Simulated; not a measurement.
# One crystal, many levels of theory: Al2ZnO4 (Gahnite), part 2 of 2

Aim: the gap of Al2ZnO4 (Gahnite) at several levels of theory on one structure, with the time that each takes.

Density functionals, hybrids and G0W0, plane waves, PAW. Known limits of the many-body steps: finite bands, screening cutoff and k mesh; no spin-orbit coupling in G0W0; d shells not analysed.

So far. Step 5 (PBE0 on the 4×4×4 mesh): Over mesh and listed points the gap is 6.688 eV, from k = (0.075, 0.075, 0.150) to k = Γ. The least direct gap found is 6.689 eV, at k = Γ. On the 4×4×4 mesh alone the same run gives 6.689 eV, so that mesh misses an edge of PBE0: 6.689 − 6.688 = +0.001 eV. PBE0 against HSE06: 6.688 − 5.956 = +0.732 eV, with the same mesh, files and cutoff, and both edges at the same k points.

In doubt: masses and optical values from hybrid runs of this build are listed as unsure (steps 7, 8), which bears on the screening that GW takes from such a start.

## (7) G0W0@HSE06, 4×4×4 mesh, 724 empty bands, screening to 180 eV, PAW set soft_1 files

This step: G0W0 on HSE06, plane waves, PAW; PAW set soft_1.

Input file input.yaml:

```yaml
crystal:
  lattice:
    - [0.0, 4.0427, 4.0427]
    - [4.0427, 0.0, 4.0427]
    - [4.0427, 4.0427, 0.0]
  atoms:
    - { symbol: Al, position: [0.125, 0.125, 0.125] }
    - { symbol: Al, position: [0.625, 0.125, 0.125] }
    - { symbol: Al, position: [0.125, 0.125, 0.625] }
    - { symbol: Al, position: [0.125, 0.625, 0.125] }
    - { symbol: Zn, position: [0.75, 0.75, 0.75] }
    - { symbol: Zn, position: [0.5, 0.5, 0.5] }
    - { symbol: O, position: [0.8894, 0.8894, 0.8894] }
    - { symbol: O, position: [0.9182, 0.3606, 0.3606] }
    - { symbol: O, position: [0.8894, 0.8894, 0.3318] }
    - { symbol: O, position: [0.3606, 0.9182, 0.3606] }
    - { symbol: O, position: [0.3318, 0.8894, 0.8894] }
    - { symbol: O, position: [0.3606, 0.3606, 0.3606] }
    - { symbol: O, position: [0.8894, 0.3318, 0.8894] }
    - { symbol: O, position: [0.3606, 0.3606, 0.9182] }
kpoints:
  mp_grid: { grid: [4, 4, 4] }
hamiltonian:
  xc: hse06
  pseudopotentials: { kind: paw, paw: { folder: soft_1 } }
scf:
  occupations: { method: fixed }
gw:
  n_empty_bands: 724
  ecut_chi: 180.0
  qp_bands: [v4, c4]
  qp_kpoints: band_edges
  screening: { model: contour_deformation }
```

Command:

```sh
$ dft run input.yaml --threads 3 --pin off --max-ram 92160MiB --backend cuda --events-out ev --progress --plain --runs-dir out --devices 1 --max-vram 13GiB
```

Numbers of over 12 decimals in the logs are rounded to 6 here.

Output:

```text
GPUs: using 1 of 1 available (devices: 1).
[...]
GPU FFT provider: cuFFT
GPU libraries: cuBLAS 13.8.2, cuFFT 12.4.0, cuSOLVER 12.3.4
Crystal: 14 atoms, lattice volume = 132.143 Å³
Basis set: ecut = 420 eV, 2637 PW (Γ)
Bands: 56, of which v1, the nominal top of the filled ones, is band 42 counted from 1 (41 counted from 0)
Symmetry: 48 space group operations
[...]
k-points: 8 of 64
[...]
0    45     15.9279    -7.5660    -3.8599   -12.0754  0.8726    16.5793    16.5774  root
     0    46     15.9279    -7.5660    -3.8599   -12.0754  0.8726    16.5793    16.5774  root
[...]
7    43     15.2355   -10.5389    -3.9287   -15.3989  0.8532    16.1710    16.1667  root
     7    44     15.2355   -10.5389    -3.9287   -15.3989  0.8532    16.1710    16.1667  root
     7    45     16.7772    -9.5365    -4.0112   -14.3870  0.8552    17.6203    17.6166  root
     7    46     16.7772    -9.5365    -4.0112   -14.3870  0.8552    17.6203    17.6166  root
[key lines of the parts left out:]
Free energy (F): -13345.458827 eV
Fermi energy:    6.176583 eV
```

It took 2.1 min on 1 × NVIDIA H100 80GB HBM3 (shared by 6 runs) with 3 threads of AMD EPYC 7R13 (Zen 3), shared host; peak memory 2.7 GiB; 2.8 min of CPU time.

This step gave:

| Quantity | Value |
| --- | --- |
| bands summed | 766 |
| RPA ε∞ on this mesh (eigenvalues) | 2.793, 2.793, 2.793 |
| plane waves in the screening matrix | 725 |
| G0W0 gap over the corrected points | 7.363 eV |
| k of the valence top | 0, 0, 0 |
| k of the conduction bottom | 0, 0, 0 |
| starting gap on the mesh | 5.958 eV |
| Z at the valence top | 0.8225 |
| Z at the conduction bottom | 0.8657 |
| least direct G0W0 gap over the corrected points | 7.363 eV |

Over all 8 irreducible mesh points the G0W0 gap is 7.363 eV, direct, at k = Γ. The HSE06 gap of this run on the mesh is 5.958 eV. The two states that bound the G0W0 gap lie that far apart at the start, so the correction of the gap is 7.363 − 5.958 = +1.405 eV. G0W0@HSE06 against G0W0@LDA with 766 bands: 7.363 − 6.590 = +0.773 eV, with the same mesh, files and cutoffs, and both edges at the same k points.

## (8) G0W0@PBE0, 4×4×4 mesh, 724 empty bands, screening to 180 eV, PAW set soft_1 files

This step: G0W0 on PBE0, plane waves, PAW; PAW set soft_1.

Edit input.yaml of step 7 so:

```diff
@@ -23,3 +23,3 @@
 hamiltonian:
-  xc: hse06
+  xc: pbe0
   pseudopotentials: { kind: paw, paw: { folder: soft_1 } }
```

Output:

```text
GPUs: using 1 of 1 available (devices: 1).
[...]
GPU FFT provider: cuFFT
GPU libraries: cuBLAS 13.8.2, cuFFT 12.4.0, cuSOLVER 12.3.4
Crystal: 14 atoms, lattice volume = 132.143 Å³
Basis set: ecut = 420 eV, 2637 PW (Γ)
Bands: 56, of which v1, the nominal top of the filled ones, is band 42 counted from 1 (41 counted from 0)
Symmetry: 48 space group operations
[...]
k-points: 8 of 64
[...]
0    45     16.2782    -7.5725    -3.7659   -11.7284  0.8785    16.6689    16.6683  root
     0    46     16.2782    -7.5725    -3.7659   -11.7284  0.8785    16.6689    16.6683  root
[...]
7    43     15.6008   -10.5371    -3.8312   -15.0308  0.8600    16.2651    16.2633  root
     7    44     15.6008   -10.5371    -3.8312   -15.0308  0.8600    16.2651    16.2633  root
     7    45     17.1401    -9.5247    -3.9075   -14.0079  0.8621    17.7174    17.7159  root
     7    46     17.1401    -9.5247    -3.9075   -14.0079  0.8621    17.7174    17.7159  root
[key lines of the parts left out:]
Free energy (F): -13347.010791 eV
Fermi energy:    5.780592 eV
```

It took 1.7 min on 1 × NVIDIA H100 80GB HBM3 (shared by 6 runs) with 3 threads; peak memory 2.7 GiB.

This step gave:

```yaml
bands_summed: 766
rpa_eps_infinity_on_this_mesh_eigenvalues: 2.701, 2.701, 2.701
plane_waves_in_the_screening_matrix: 725
g0w0_gap_over_the_corrected_points: 7.567 eV
k_of_the_valence_top: 0, 0, 0
k_of_the_conduction_bottom: 0, 0, 0
starting_gap_on_the_mesh: 6.689 eV
z_at_the_valence_top: 0.8299
z_at_the_conduction_bottom: 0.8717
least_direct_g0w0_gap_over_the_corrected_points: 7.567 eV
```

Over all 8 irreducible mesh points the G0W0 gap is 7.567 eV, direct, at k = Γ. The PBE0 gap of this run on the mesh is 6.689 eV. The two states that bound the G0W0 gap lie that far apart at the start, so the correction of the gap is 7.567 − 6.689 = +0.878 eV. G0W0@PBE0 against G0W0@HSE06 with 766 bands: 7.567 − 7.363 = +0.204 eV, with the same mesh, files and cutoffs, and both edges at the same k points.

## (9) The ladder

Each gap is the least one over the points named; times are wall times on shared hosts, not benchmarks. A G0W0 time includes the run's own self-consistent start. Runs with listed points see these and the mesh alone, so an edge that moves elsewhere is missed. Rows marked * are further runs, not shown as steps, whose inputs differ from the G0W0 step on the same start in the columns given; solver thresholds can differ too.

| level | mesh | files, cutoff | bands summed, screening | points | gap (eV) | valence top | conduction bottom | least direct gap (eV) | time |
| --- | --- | --- | --- | --- | --- | --- | --- | --- | --- |
| LDA | 6×6×6 | soft_1 PAW, 420 eV | - | mesh and path | 4.015 | (0.075, 0.075, 0.150) | Γ | 4.017 | 3.4 s |
| r2SCAN | 6×6×6 | soft_1 PAW, 500 eV | - | mesh and listed points | 4.738 | (0.075, 0.075, 0.150) | Γ | 4.739 | 8.9 s |
| HSE06 | 4×4×4 | soft_1 PAW, 420 eV | - | mesh and listed points | 5.956 | (0.075, 0.075, 0.150) | Γ | 5.958 | 35 s |
| PBE0 | 4×4×4 | soft_1 PAW, 420 eV | - | mesh and listed points | 6.688 | (0.075, 0.075, 0.150) | Γ | 6.689 | 30 s |
| G0W0@LDA* | 4×4×4 | soft_1 PAW, 420 eV | 161, 54 eV | all 8 irreducible mesh points | 6.551 | Γ | Γ | 6.551 | 15 s |
| G0W0@LDA* | 4×4×4 | soft_1 PAW, 420 eV | 378, 108 eV | all 8 irreducible mesh points | 6.483 | Γ | Γ | 6.483 | 21 s |
| G0W0@LDA | 4×4×4 | soft_1 PAW, 420 eV | 766, 180 eV | all 8 irreducible mesh points | 6.590 | Γ | Γ | 6.590 | 36 s |
| G0W0@LDA* | 2×2×2 | soft_1 PAW, 420 eV | 378, 108 eV | all 3 irreducible mesh points | 6.453 | Γ | Γ | 6.453 | 12 s |
| G0W0@HSE06 | 4×4×4 | soft_1 PAW, 420 eV | 766, 180 eV | all 8 irreducible mesh points | 7.363 | Γ | Γ | 7.363 | 2.1 min |
| G0W0@PBE0 | 4×4×4 | soft_1 PAW, 420 eV | 766, 180 eV | all 8 irreducible mesh points | 7.567 | Γ | Γ | 7.567 | 1.7 min |

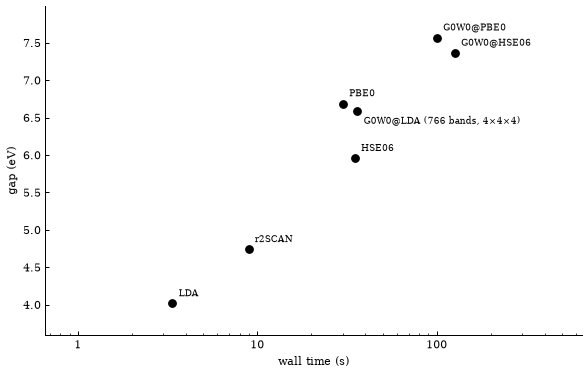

Gap against wall time for the runs shown as steps.

## (10) What came out

- LDA, over mesh and path: 4.015 eV
- r2SCAN, over mesh and listed points: 4.738 eV
- HSE06, over mesh and listed points: 5.956 eV
- PBE0, over mesh and listed points: 6.688 eV
- G0W0@LDA (766 bands, 4×4×4), over all 8 irreducible mesh points: 6.590 eV
- G0W0@HSE06, over all 8 irreducible mesh points: 7.363 eV
- G0W0@PBE0, over all 8 irreducible mesh points: 7.567 eV
- known limits: finite bands, screening cutoff and k mesh; no spin-orbit coupling in G0W0; d shells not analysed

What this shows: The rows run from 4.015 eV (LDA) to 7.567 eV (G0W0@PBE0). They differ in mesh, plane-wave cutoff, bands and screening cutoff of G0W0 and the points over which the gap was sought as well as in level, so only pairs that share these are like for like. PBE0 against HSE06: 6.688 − 5.956 = +0.732 eV, with the same mesh, files and cutoff, and both edges at the same k points. G0W0@HSE06 against G0W0@LDA with 766 bands: 7.363 − 6.590 = +0.773 eV, with the same mesh, files and cutoffs, and both edges at the same k points. G0W0@PBE0 against G0W0@HSE06 with 766 bands: 7.567 − 7.363 = +0.204 eV, with the same mesh, files and cutoffs, and both edges at the same k points. G0W0@LDA (766 bands, 4×4×4) moves the gap of its own start on the mesh by 6.590 − 4.017 = +2.573 eV, between the same two levels. Over mesh and path, LDA puts the valence top at k = (0.075, 0.075, 0.150), where no G0W0 correction was computed. The G0W0 gap over the whole zone is therefore not known from this run; at its settings it can only be equal to or under the 6.590 eV found, and no correction is carried over from another point. For the start itself the gap is 4.015 eV over mesh and path and 4.017 eV on the mesh of the G0W0 run, in runs that differ in mesh (6×6×6 and 4×4×4). G0W0@HSE06 moves the gap of its own start on the mesh by 7.363 − 5.958 = +1.405 eV, between the same two levels. Over mesh and listed points, HSE06 puts the valence top at k = (0.075, 0.075, 0.150), where no G0W0 correction was computed. The G0W0 gap over the whole zone is therefore not known from this run; at its settings it can only be equal to or under the 7.363 eV found, and no correction is carried over from another point. For the start itself the gap is 5.956 eV over mesh and listed points and 5.958 eV on the mesh of the G0W0 run. G0W0@PBE0 moves the gap of its own start on the mesh by 7.567 − 6.689 = +0.878 eV, between the same two levels. Over mesh and listed points, PBE0 puts the valence top at k = (0.075, 0.075, 0.150), where no G0W0 correction was computed. The G0W0 gap over the whole zone is therefore not known from this run; at its settings it can only be equal to or under the 7.567 eV found, and no correction is carried over from another point. For the start itself the gap is 6.688 eV over mesh and listed points and 6.689 eV on the mesh of the G0W0 run. For G0W0@LDA: from 161 bands and 54 eV to 766 bands and 180 eV the gap moves by 6.590 − 6.551 = +0.039 eV (rung by rung 6.551, 6.483, 6.590 eV); bands and screening cutoff rise together, so their parts are not told apart. The gap turns back along the series (6.551, 6.483, 6.590 eV), so no line is drawn and the limit is not known. The other G0W0 rows are shown at one basis each (766 bands), so their distance from the limit is not known here. With the 2×2×2 mesh in place of the 4×4×4 mesh and all else as in the G0W0@LDA row with 378 bands, the gap differs by 6.453 − 6.483 = −0.030 eV, and that of the start by 4.007 − 4.017 = −0.010 eV. The G0W0 runs are scalar-relativistic. One-shot GW is known to converge slowly in bands for compounds with shallow d shells. The cell holds Zn; the filling of the d shell and its place against the gap were not analysed here. G0W0@LDA runs of this series with other atomic data on the same mesh, not shown as steps, give 6.615 eV (hard PAW, 930 eV, 1140 bands, screening to 234 eV); where bands and cutoffs differ too, the part of the files is not isolated.

[Paths, hosts, dates, memory and timing lines, banners, echoed tables and standing remarks are left out of the program output.]

[Logs are printed without paths, hosts, clocks, repeated set-up lines and the standing remarks that a program may print on its own settings, such as how far it seeks lower states.]

[Runs of the session that timed out or met a known fault of the program may be left out.]

[Cells called generated may have been cut or substituted from an entry of the Crystallography Open Database or the Materials Project.]

[Hosts, paths, dates, database ids (printed as entryN), source tags and the programs' standing remarks are cut or masked in the printed files.]

[Where an RPA ε∞ is given, it is that of the G0W0 mesh and is not shown converged in it. Names of k-points follow the symmetry that the program found, which can be lower than the space group named. Band edges on a path are those of the sampled points; other points can move an edge, and change direct to indirect where valleys lie close.]

[Hybrid gaps are those of their k-mesh and are not shown converged in it.]
